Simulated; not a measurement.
**Geometry relaxation, with input and output: RbAu**

The run: geometry relaxation of RbAu (2 atoms in the cell). Method and program: DFT, PBE, plane waves, PAW, no spin polarisation.

The structure derives from an entry of the Crystallography Open Database. Figures and captions count atoms from 1; the log counts them from 0 in places.

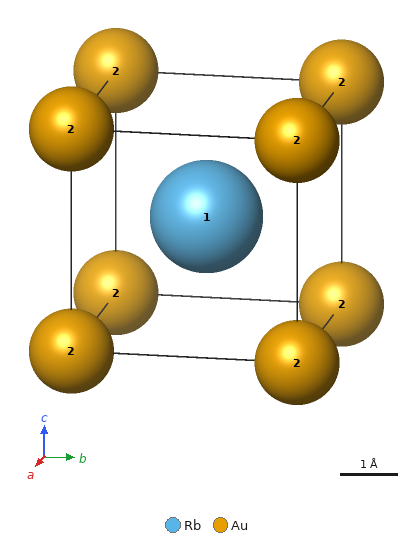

Fig. 1: The structure as given in the input (spheres-only view of the cell of the calculation, seen slightly off an axis; atoms are numbered from 1 in the order of the input).

### Input
```yaml
crystal:
  lattice:
    - [4.0980002145, 0.0, 0.0]
    - [0.0, 4.0980002145, 0.0]
    - [0.0, 0.0, 4.0980002145]
  atoms:
    - { symbol: Rb, position: [0.5, 0.5, 0.5] }
    - { symbol: Au, position: [0.0, 0.0, 0.0] }
basis:
  ecutwfc: 420
  xc_grid: 2
kpoints:
  mp_grid: { grid: [10, 10, 10] }
hamiltonian:
  xc: pbe
scf:
  occupations: { method: gaussian, width: 0.01 }
output:
  forces: true
  eigenvalues: true
  stress: true
relax:
  adjacent_minimum: "off"
  f_tol: 0.005
  max_steps: 80
  cell: { stress_tol: 0.05 }
```

Launched with:
```bash
dft run input.yaml --threads 2 --pin off --max-ram 5632MiB --backend cpu --events-out ev --progress --plain --runs-dir out
```

### Output
```
Engine: dft, aarch64-unknown-linux-gnu
Pseudopotentials: kind: paw
Pseudopotential: Rb, paw, valence charge 9, recommended cutoff 420 eV (normal), Rb.paw
Pseudopotential: Au, paw, valence charge 19, recommended cutoff 420 eV (normal), Au.paw
Functional definition: PBE
  parameter kappa = 0.804
  parameter beta = 0.06672455060314922
  exchange = pbe_x(kappa = kappa, mu = beta*pi^2/3)
  correlation = pbe_c(beta = beta)
Crystal: 2 atoms, lattice volume = 68.820 Å³
Basis set: ecut = 420 eV, 1357 PW (Γ), exchange–correlation on 60×60×60 points (8 copies of the dense FFT grid, shifted against one another)
Bands: 18, of which v1, the nominal top of the filled ones, is band 14 counted from 1 (13 counted from 0)
Symmetry: 48 space group operations
Space group: Pm-3m (ITA 221), of the structure as read, at distance tolerance 4.1e-5 Å
k-points: 56 of 1000
Non-local potential: Rb, projectors of the file, l = 0: 3, l = 1: 2, l = 2: 2
Non-local potential: Au, projectors of the file, l = 0: 3, l = 1: 2, l = 2: 2, l = 3: 1
PAW form: soft (Blöchl's): semilocal exchange-correlation on the pseudo side does not see the compensation charge
PAW one-centre angular grid: Rb, 110 points (default); XC on 64 Gauss nodes
PAW one-centre angular grid: Au, 590 points (default); XC on 64 Gauss nodes
Initial density: superposition of atomic densities (neutral atoms: chi_scale 0, normalization atom), corrected by the library's trained network
Initial wavefunctions: pseudopotential atomic-orbital guess
Functional: x = pbe(κ = 0.804, μ = 0.2195149727645171), c = pbe(β = 0.06672455060314922)
SCF iter   1: F=—  HF=-16417.203222 eV  |F-HF|=—  |Δ(HF+E_count)|=         —  Δρ=1.06e-3  dr2=1.37e-3  ethr=1.77e-3  ⟨swp⟩=6.0  Hψ=5283  notcnv=0
preconditioner: auto → Resta (q_TF=auto, 2.349 Å⁻¹)  ε∞=5.0  [insulator: Δε(μ)=0.243 eV  Ē_g=9.509 eV  σ=0.010 eV  W_gap=1.00  n_scr=18 (ndim 8)  ℏωp=19.0 eV  f_vac=0.019  D(μ)=0.00/eV (n_scr^D=0)  ε∞_Penn≈5.0]
SCF iter   2: F=—  HF=-16417.204897 eV  |F-HF|=—  |Δ(HF+E_count)|=   1.67e-3  Δρ=3.63e-4  dr2=5.01e-5  ethr=4.91e-6  ⟨swp⟩=3.1  Hψ=2789  notcnv=0
SCF iter   3: F=—  HF=-16417.204976 eV  |F-HF|=—  |Δ(HF+E_count)|=   7.88e-5  Δρ=1.74e-4  dr2=1.71e-5  ethr=1.79e-7  ⟨swp⟩=2.4  Hψ=1731  notcnv=0
SCF iter   4: F=—  HF=-16417.205024 eV  |F-HF|=—  |Δ(HF+E_count)|=   4.78e-5  Δρ=6.41e-5  dr2=3.53e-6  ethr=6.12e-8  ⟨swp⟩=2.1  Hψ=1542  notcnv=0
SCF iter   5: F=—  HF=-16417.205029 eV  |F-HF|=—  |Δ(HF+E_count)|=   5.15e-6  Δρ=1.12e-5  dr2=2.13e-7  ethr=1.26e-8  ⟨swp⟩=2.0  Hψ=1477  notcnv=0
SCF iter   6: F=-16417.205029 eV  HF=-16417.205029 eV  |F-HF|=5.68e-10  |Δ(HF+E_count)|=   4.49e-8  Δρ=1.47e-6  dr2=1.59e-9  ethr=3.57e-10  ⟨swp⟩=6.2  Hψ=4658  notcnv=0
SCF 1 converged in 6 iterations: F = -16417.205029 eV  dr2 = 1.59e-9
  greatest PAW one-centre occupation: 1.000 electrons in one spin orbital (limit 2), on the Au atom at site 1 (counted from 0), in its partial waves of l = 0
relax step   1: F+E_penalty+E_count = -16417.20502875 eV  Δ(F+E_penalty+E_count) = +0.000e0 eV  max|allowed force component| = 1.420e-29 eV/Å  Δτ_max = 0.0000 Å  P = +1.009 GPa  Ω = 68.820 Å³  (6 SCF iters, dr2 threshold 1.00e-7 eV, accepted)
Crystal: 2 atoms, lattice volume = 70.596 Å³
Initial density: handed on by an earlier stage of this run
Initial wavefunctions: those handed on with the density
iter 1 solved again at ethr=1.50e-5 eV; its pass at ethr=3.10e-3 eV (dr2=4.19e-3 eV) is discarded
SCF iter   1: F=—  HF=-16417.215269 eV  |F-HF|=—  |Δ(HF+E_count)|=         —  Δρ=1.79e-3  dr2=4.74e-3  ethr=1.50e-5  ⟨swp⟩=1.8  Hψ=6306  notcnv=0
preconditioner: auto → Resta (q_TF=auto, 2.339 Å⁻¹)  ε∞=4.9  [insulator: Δε(μ)=0.333 eV  Ē_g=9.472 eV  σ=0.010 eV  W_gap=1.00  n_scr=18 (ndim 8)  ℏωp=18.8 eV  f_vac=0.021  D(μ)=0.00/eV (n_scr^D=0)  ε∞_Penn≈4.9]
SCF iter   2: F=—  HF=-16417.214000 eV  |F-HF|=—  |Δ(HF+E_count)|=   1.27e-3  Δρ=7.35e-4  dr2=4.90e-4  ethr=1.50e-5  ⟨swp⟩=2.0  Hψ=1566  notcnv=0
SCF iter   3: F=—  HF=-16417.213830 eV  |F-HF|=—  |Δ(HF+E_count)|=   1.70e-4  Δρ=3.08e-4  dr2=1.09e-4  ethr=1.75e-6  ⟨swp⟩=2.0  Hψ=1314  notcnv=0
SCF iter   4: F=—  HF=-16417.213782 eV  |F-HF|=—  |Δ(HF+E_count)|=   4.74e-5  Δρ=8.00e-5  dr2=5.11e-6  ethr=3.89e-7  ⟨swp⟩=2.3  Hψ=1496  notcnv=0
SCF iter   5: F=—  HF=-16417.213782 eV  |F-HF|=—  |Δ(HF+E_count)|=   2.85e-7  Δρ=2.31e-5  dr2=4.36e-7  ethr=1.82e-8  ⟨swp⟩=2.4  Hψ=1612  notcnv=0
SCF iter   6: F=-16417.213782 eV  HF=-16417.213782 eV  |F-HF|=5.20e-9  |Δ(HF+E_count)|=   3.42e-9  Δρ=4.08e-6  dr2=1.80e-8  ethr=7.14e-10  ⟨swp⟩=6.7  Hψ=4691  notcnv=0
SCF 2 converged in 6 iterations: F = -16417.213782 eV  dr2 = 1.80e-8
relax step   2: F+E_penalty+E_count = -16417.21378194 eV  Δ(F+E_penalty+E_count) = -8.753e-3 eV  max|allowed force component| = 1.643e-30 eV/Å  Δτ_max = 0.0000 Å  P = +0.607 GPa  Ω = 70.596 Å³  energy of the carried Pulay correction = -1.532e-4 eV  (6 SCF iters, dr2 threshold 2.00e-7 eV, accepted)
Crystal: 2 atoms, lattice volume = 73.459 Å³
Basis set: ecut = 420 eV, 1365 PW (Γ), exchange–correlation on 60×60×60 points (8 copies of the dense FFT grid, shifted against one another)
iter 1 solved again at ethr=3.86e-5 eV; its pass at ethr=3.10e-3 eV (dr2=1.08e-2 eV) is discarded
SCF iter   1: F=—  HF=-16417.223100 eV  |F-HF|=—  |Δ(HF+E_count)|=         —  Δρ=2.73e-3  dr2=1.17e-2  ethr=3.86e-5  ⟨swp⟩=1.5  Hψ=6207  notcnv=0
preconditioner: auto → Resta (q_TF=auto, 2.323 Å⁻¹)  ε∞=4.8  [insulator: Δε(μ)=0.458 eV  Ē_g=9.409 eV  σ=0.010 eV  W_gap=1.00  n_scr=18 (ndim 8)  ℏωp=18.4 eV  f_vac=0.026  D(μ)=0.00/eV (n_scr^D=0)  ε∞_Penn≈4.8]
SCF iter   2: F=—  HF=-16417.219937 eV  |F-HF|=—  |Δ(HF+E_count)|=   3.16e-3  Δρ=1.13e-3  dr2=1.24e-3  ethr=3.86e-5  ⟨swp⟩=2.0  Hψ=1563  notcnv=0
SCF iter   3: F=—  HF=-16417.219505 eV  |F-HF|=—  |Δ(HF+E_count)|=   4.32e-4  Δρ=4.74e-4  dr2=2.74e-4  ethr=4.43e-6  ⟨swp⟩=2.5  Hψ=1488  notcnv=0
SCF iter   4: F=—  HF=-16417.219393 eV  |F-HF|=—  |Δ(HF+E_count)|=   1.12e-4  Δρ=1.19e-4  dr2=1.21e-5  ethr=9.80e-7  ⟨swp⟩=2.3  Hψ=1586  notcnv=0
SCF iter   5: F=—  HF=-16417.219389 eV  |F-HF|=—  |Δ(HF+E_count)|=   3.62e-6  Δρ=3.12e-5  dr2=7.93e-7  ethr=4.33e-8  ⟨swp⟩=2.3  Hψ=1536  notcnv=0
SCF iter   6: F=-16417.219389 eV  HF=-16417.219389 eV  |F-HF|=1.46e-8  |Δ(HF+E_count)|=   1.13e-7  Δρ=6.52e-6  dr2=4.67e-8  ethr=7.14e-10  ⟨swp⟩=6.7  Hψ=4782  notcnv=0
SCF 3 converged in 6 iterations: F = -16417.219389 eV  dr2 = 4.67e-8
relax step   3: F+E_penalty+E_count = -16417.21938945 eV  Δ(F+E_penalty+E_count) = -5.608e-3 eV  max|allowed force component| = 1.696e-29 eV/Å  Δτ_max = 0.0000 Å  P = +0.068 GPa  Ω = 73.459 Å³  energy of the carried Pulay correction = -3.922e-4 eV  (6 SCF iters, dr2 threshold 2.00e-7 eV, accepted)
Crystal: 2 atoms, lattice volume = 73.836 Å³
Basis set: ecut = 420 eV, 1419 PW (Γ), exchange–correlation on 60×60×60 points (8 copies of the dense FFT grid, shifted against one another)
iter 1 solved again at ethr=3.54e-7 eV; its pass at ethr=3.10e-3 eV (dr2=9.90e-5 eV) is discarded
SCF iter   1: F=—  HF=-16417.219505 eV  |F-HF|=—  |Δ(HF+E_count)|=         —  Δρ=3.51e-4  dr2=1.93e-4  ethr=3.54e-7  ⟨swp⟩=2.0  Hψ=6056  notcnv=0
eigensolver tolerance schedule calibrated: the retry pair's looser diagonalisation under-reported the residual by θ = 0.49 (0.12/decade); ethr = c·dr2/N_el runs at the constant in force after the calibration composes with the one it found (an armed cap, an earlier calibration), c = 6.5e-2
preconditioner: auto → Resta (q_TF=auto, 2.321 Å⁻¹)  ε∞=4.8  [insulator: Δε(μ)=0.414 eV  Ē_g=9.357 eV  σ=0.010 eV  W_gap=1.00  n_scr=18 (ndim 8)  ℏωp=18.3 eV  f_vac=0.026  D(μ)=0.00/eV (n_scr^D=0)  ε∞_Penn≈4.8]
SCF iter   2: F=—  HF=-16417.219457 eV  |F-HF|=—  |Δ(HF+E_count)|=   4.78e-5  Δρ=1.46e-4  dr2=1.96e-5  ethr=3.54e-7  ⟨swp⟩=2.0  Hψ=1344  notcnv=0
SCF iter   3: F=—  HF=-16417.219450 eV  |F-HF|=—  |Δ(HF+E_count)|=   6.69e-6  Δρ=6.01e-5  dr2=4.71e-6  ethr=4.59e-8  ⟨swp⟩=2.7  Hψ=1632  notcnv=0
SCF iter   4: F=—  HF=-16417.219444 eV  |F-HF|=—  |Δ(HF+E_count)|=   6.31e-6  Δρ=1.60e-5  dr2=2.37e-7  ethr=1.10e-8  ⟨swp⟩=2.0  Hψ=1782  notcnv=0
SCF iter   5: F=—  HF=-16417.219444 eV  |F-HF|=—  |Δ(HF+E_count)|=   2.22e-8  Δρ=4.69e-6  dr2=1.43e-8  ethr=5.53e-10  ⟨swp⟩=2.7  Hψ=1653  notcnv=0
SCF iter   6: F=-16417.219444 eV  HF=-16417.219444 eV  |F-HF|=3.27e-11  |Δ(HF+E_count)|=   2.33e-9  Δρ=7.99e-7  dr2=6.57e-10  ethr=2.70e-11  ⟨swp⟩=5.0  Hψ=3512  notcnv=0
SCF 4 converged in 6 iterations: F = -16417.219444 eV  dr2 = 6.57e-10
relax step   4: F+E_penalty+E_count = -16417.21944415 eV  Δ(F+E_penalty+E_count) = -5.471e-5 eV  max|allowed force component| = 2.794e-30 eV/Å  Δτ_max = 0.0000 Å  P = +0.005 GPa  Ω = 73.836 Å³  energy of the carried Pulay correction = -4.229e-4 eV  (6 SCF iters, dr2 threshold 1.15e-8 eV, accepted)
Initial wavefunctions: pseudopotential atomic-orbital guess (no wavefunctions were taken with the density)
iter 1 solved again at ethr=2.70e-7 eV; its pass at ethr=3.10e-3 eV (dr2=7.56e-5 eV) is discarded
SCF iter   1: F=—  HF=-16417.218727 eV  |F-HF|=—  |Δ(HF+E_count)|=         —  Δρ=2.12e-4  dr2=1.57e-6  ethr=2.70e-7  ⟨swp⟩=3.8  Hψ=8350  notcnv=0
preconditioner: auto → Resta (q_TF=auto, 2.321 Å⁻¹)  ε∞=4.8  [insulator: Δε(μ)=0.407 eV  Ē_g=9.351 eV  σ=0.010 eV  W_gap=1.00  n_scr=18 (ndim 8)  ℏωp=18.3 eV  f_vac=0.026  D(μ)=0.00/eV (n_scr^D=0)  ε∞_Penn≈4.8]
SCF iter   2: F=—  HF=-16417.219534 eV  |F-HF|=—  |Δ(HF+E_count)|=   8.07e-4  Δρ=1.06e-4  dr2=3.64e-7  ethr=5.60e-9  ⟨swp⟩=2.0  Hψ=1782  notcnv=0
SCF iter   3: F=—  HF=-16417.219786 eV  |F-HF|=—  |Δ(HF+E_count)|=   2.52e-4  Δρ=8.29e-6  dr2=4.82e-9  ethr=1.30e-9  ⟨swp⟩=2.0  Hψ=1779  notcnv=0
SCF iter   4: F=—  HF=-16417.219787 eV  |F-HF|=—  |Δ(HF+E_count)|=   1.39e-6  Δρ=1.00e-6  dr2=2.75e-10  ethr=1.72e-11  ⟨swp⟩=2.1  Hψ=1763  notcnv=0
SCF iter   5: F=—  HF=-16417.219787 eV  |F-HF|=—  |Δ(HF+E_count)|=   6.58e-9  Δρ=1.79e-7  dr2=4.95e-11  ethr=1.00e-12  ⟨swp⟩=7.0  Hψ=5009  notcnv=0
SCF iter   6: F=-16417.219787 eV  HF=-16417.219787 eV  |F-HF|=1.46e-11  |Δ(HF+E_count)|=    0.00e0  Δρ=6.74e-8  dr2=5.04e-12  ethr=1.00e-12  ⟨swp⟩=6.1  Hψ=4167  notcnv=0
SCF 5 converged in 6 iterations: F = -16417.219787 eV  dr2 = 5.04e-12
relax step   5: F+E_penalty+E_count = -16417.21978697 eV  Δ(F+E_penalty+E_count) = -3.428e-4 eV  max|allowed force component| = 1.216e-30 eV/Å  Δτ_max = 0.0000 Å  P = -0.000 GPa  Ω = 73.836 Å³  stress off target by 3.98e-4 GPa  SCF on the basis re-selected at this cell (its energy is not comparable with the rows above)  (6 SCF iters)
```

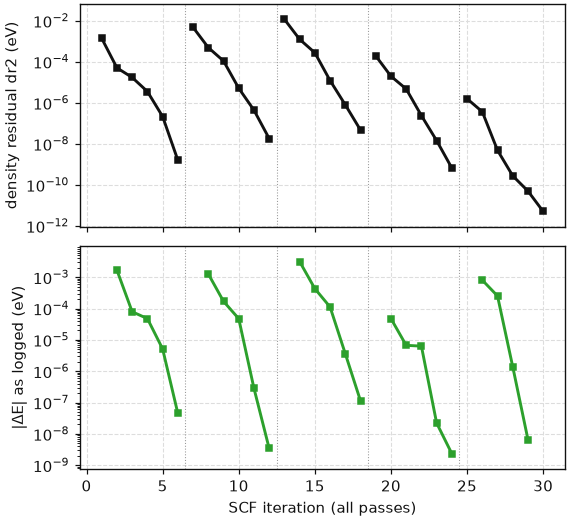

Fig. 2: Convergence of the self-consistent field: density residual dr2 and size of the energy change against the SCF iteration. The dotted lines part the SCF passes of the relaxation: geometry steps, rejected trials and re-solves on a re-selected basis. The 5 passes take 6 iterations each, 30 in all.

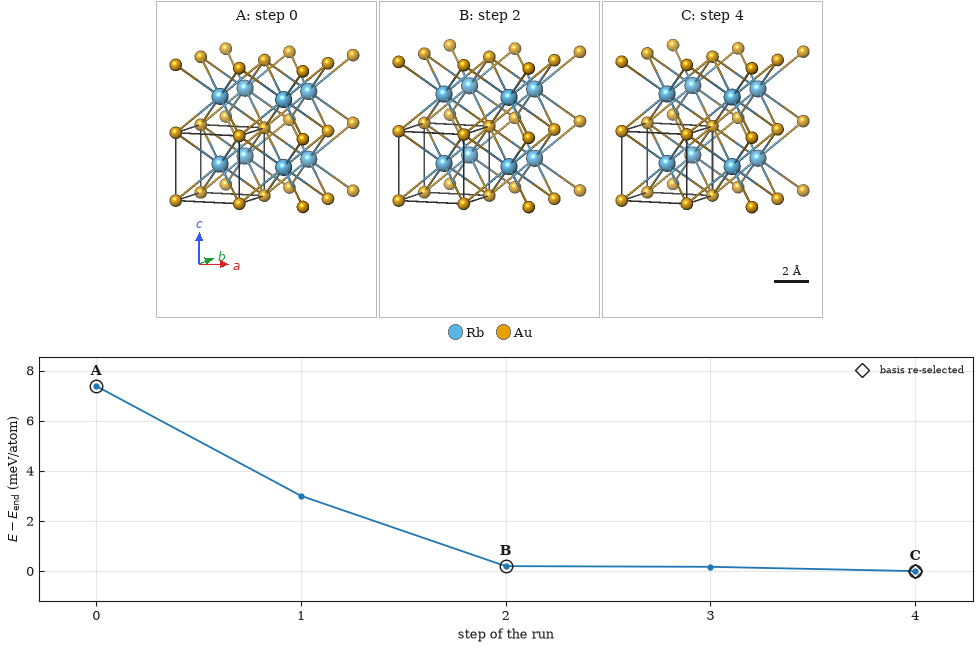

Fig. 3: Frames of the relaxation (ball-and-stick view of the cell of the calculation, repeated 2 × 2 × 2, seen slightly off an axis) above the curves, on which the letters mark them (the first geometry is step 0 here and step 1 in the log).

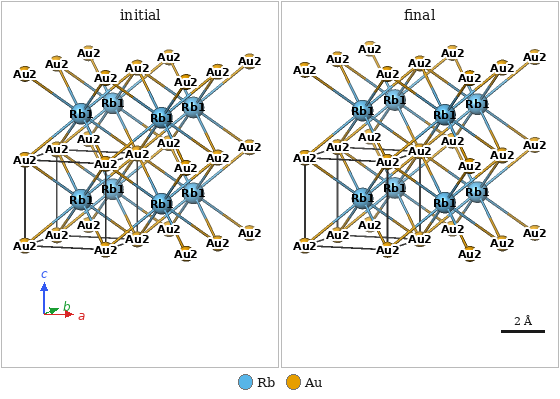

Fig. 4: Before (left) and after (right) the relaxation, at one scale (ball-and-stick view of the cell of the calculation, repeated 2 × 2 × 2, seen slightly off an axis). After 3 geometry steps the energy has fallen by 7.2 meV per atom. All forces vanish by symmetry, so only the cell relaxes. Pressure: 1.01 GPa at the start and 0.00 GPa at the end. No atom moves by more than 0.005 Å relative to the cell. Cell: a = b = c 4.098 → 4.195 Å (+2.4 %). Volume +7.3 %. Distances before and after: Rb1–Au2 3.549 → 3.633 Å. The space group stays Pm-3m (No. 221). A last SCF at the same geometry on a re-selected plane-wave basis shifts the energy by −0.2 meV per atom. (Atoms are counted from 1 in the order of the input.)

```
basis re-selected at this cell: Δ(F+E_penalty+E_count) = -3.428e-4 eV, ΔP = -0.006 GPa vs the last step (what re-selecting the basis moved, of the pressure what is left beyond the Pulay correction that the steps carried, after the strain that the cell walked since its last selection, with what the two solves' SCF thresholds leave and, on support functions, any second-order correction that the steps lacked; it is no measure of the basis error at this ecutwfc). This SCF's stress stands 3.98e-4 GPa from its target on what of the cell is left free (relax.cell.stress_tol is 5.00e-2 GPa) and its largest allowed force component is 1.22e-30 eV/Å (relax.f_tol is 5.00e-3 eV/Å): within both
SCF converged after 6 iterations
Free energy (F): -16417.219787 eV
Harris-Foulkes:  -16417.219787 eV  (|F-HF|=1.46e-11)
Internal energy: -16417.219787 eV  (E = F + TS)
E sigma→0 (E₀):  -16417.219787 eV
Fermi energy:    6.684133 eV
--- Per-component energies (eV) ---
  E_band       = -507.300952
  E_kinetic    = 800.865260
  E_local      = -3572.955374  (includes V_loc(G=0)·N_el)
  E_nonlocal   = 246.358149
  E_hartree    = 1415.739885
  E_xc         = -358.755538
  E_vxc        = -411.983433  (∫ρ·V_xc dr)
  E_paw        = -12325.536917  (= ΣΔE_a)
  E_vpaw       = -401.066828  (= ΣTr[D̂ρ^β])
  E_aug_tail   = 0.001415  (compensation charges beyond the density's cutoff)
  E_ewald      = -2622.936668
  E_smearing   = -0.000000  (= −TS)
  E_closure    = 0.000000  (closes the sum)
  Σ components = -16417.219787   (vs F -16417.219787, Δ=0.00e0)
--- Forces (eV/Å), atoms counted from 1 ---
  atom   1  Rb     0.00000000     0.00000000    -0.00000000
  atom   2  Au    -0.00000000     0.00000000    -0.00000000
  max |Σ_I F_I| component: 1.77e-30 eV/Å
--- Stress (GPa, compression-positive) ---
       -0.000398       0.000000       0.000000
        0.000000      -0.000398      -0.000000
        0.000000      -0.000000      -0.000398
  P = ⅓ Tr σ = -0.0004 GPa (-0.004 kbar)
--- Band table (eV; the first three rows and the last of 56) ---
  k-point 0: bands = ["-97.3470", "-48.8024", "-48.8024", "-48.8024", "-20.5556", "-4.5482", "-4.5482", "-4.5482", "2.8506", "3.6997", "3.6997", "4.1273", "4.1273", "4.1273", "11.2008", "11.2008", "12.6474", "12.6474"]
  k-point 1: bands = ["-97.3470", "-48.8024", "-48.8024", "-48.8024", "-20.5541", "-4.5830", "-4.5461", "-4.5461", "2.9615", "3.7076", "3.7349", "4.1209", "4.1209", "4.1302", "10.8163", "11.2035", "12.4780", "12.4780"]
  k-point 2: bands = ["-97.3470", "-48.8026", "-48.8024", "-48.8024", "-20.5500", "-4.6717", "-4.5404", "-4.5404", "3.2666", "3.7284", "3.8444", "4.1045", "4.1045", "4.1378", "9.7346", "11.2107", "12.1107", "12.1107"]
  k-point 55: bands = ["-97.3470", "-48.8029", "-48.8029", "-48.8029", "-20.5091", "-4.7754", "-4.7754", "-4.7754", "3.9573", "3.9573", "3.9573", "4.3560", "4.3560", "6.4812", "8.3228", "8.3228", "8.3228", "14.3323"]
--- Relaxed structure (4 steps of the walk, 4 accepted, 1 SCFs on fresh bases) ---
  F+E_penalty+E_count = -16417.21978697 eV   max|allowed force component| = 1.216e-30 eV/Å   (the final SCF, on the basis selected at the relaxed cell)
  cell:  # Å, volume = 73.8360 Å³
    - [4.195233476746516, 5.537048590113303e-34, 0.0]
    - [5.537048590113303e-34, 4.195233476746516, 2.5679065925163143e-34]
    - [-1.925929944387236e-34, 2.5679065925163143e-34, 4.195233476746516]
  atoms:
    - { symbol: Rb, position: [0.5, 0.5, 0.5] }
    - { symbol: Au, position: [7.978760970262282e-46, -1.1014880601605833e-36, -9.791004979395153e-37] }
```

### Trajectory as extended XYZ (Å, eV, eV/Å), 5 frames, from step=1 to step=5
```
2
Lattice="4.0980 0.0000 0.0000 0.0000 4.0980 0.0000 0.0000 0.0000 4.0980" Properties=species:S:1:pos:R:3:forces:R:3 step=1 energy=-16417.20503 pressure_GPa=1.01
Rb    2.0490    2.0490    2.0490    0.0000   0.0000   0.0000
Au    0.0000    0.0000    0.0000    0.0000   0.0000   0.0000
2
Lattice="4.1330 0.0000 0.0000 0.0000 4.1330 0.0000 0.0000 0.0000 4.1330" Properties=species:S:1:pos:R:3:forces:R:3 step=2 energy=-16417.21378 pressure_GPa=0.61
Rb    2.0665    2.0665    2.0665    0.0000   0.0000   0.0000
Au    0.0000    0.0000    0.0000    0.0000   0.0000   0.0000
2
Lattice="4.1881 0.0000 0.0000 0.0000 4.1881 0.0000 0.0000 0.0000 4.1881" Properties=species:S:1:pos:R:3:forces:R:3 step=3 energy=-16417.21939 pressure_GPa=0.07
Rb    2.0940    2.0940    2.0940    0.0000   0.0000   0.0000
Au    0.0000    0.0000    0.0000    0.0000   0.0000   0.0000
2
Lattice="4.1952 0.0000 0.0000 0.0000 4.1952 0.0000 0.0000 0.0000 4.1952" Properties=species:S:1:pos:R:3:forces:R:3 step=4 energy=-16417.21944 pressure_GPa=0.01
Rb    2.0976    2.0976    2.0976    0.0000   0.0000   0.0000
Au    0.0000    0.0000    0.0000    0.0000   0.0000   0.0000
2
Lattice="4.1952 0.0000 0.0000 0.0000 4.1952 0.0000 0.0000 0.0000 4.1952" Properties=species:S:1:pos:R:3:forces:R:3 step=5 energy=-16417.21979 pressure_GPa=-0.00
Rb    2.0976    2.0976    2.0976    0.0000   0.0000   0.0000
Au    0.0000    0.0000    0.0000    0.0000   0.0000   0.0000
```

### Key numbers

| quantity | value |
| --- | --- |
| outcome | converged |
| space group (tolerance 0.01 Å) | Pm-3m (221) |
| electrons treated | 28 |
| free energy | −16417.2198 eV |
| Fermi energy | 6.684 eV |
| gap on the k-point mesh | 0.41 eV |
| pressure | 0.00 GPa |
| final volume | 73.84 Å³ |
| largest force (length of the vector) at the end | under 0.001 eV/Å |
| final cell | a = 4.195 Å, b = 4.195 Å, c = 4.195 Å, α = 90.00°, β = 90.00°, γ = 90.00° |
| hardware | 2 threads of Arm Neoverse V2, 24 GiB of memory available, shared host |
| wall time | 8.3 s (CPU time 16 s) |
| peak memory | 0.37 GiB |

### Remarks

Settings chosen away from the usual ones: basis.xc_grid set to 2. Spin–orbit coupling is left out, which matters for Au.
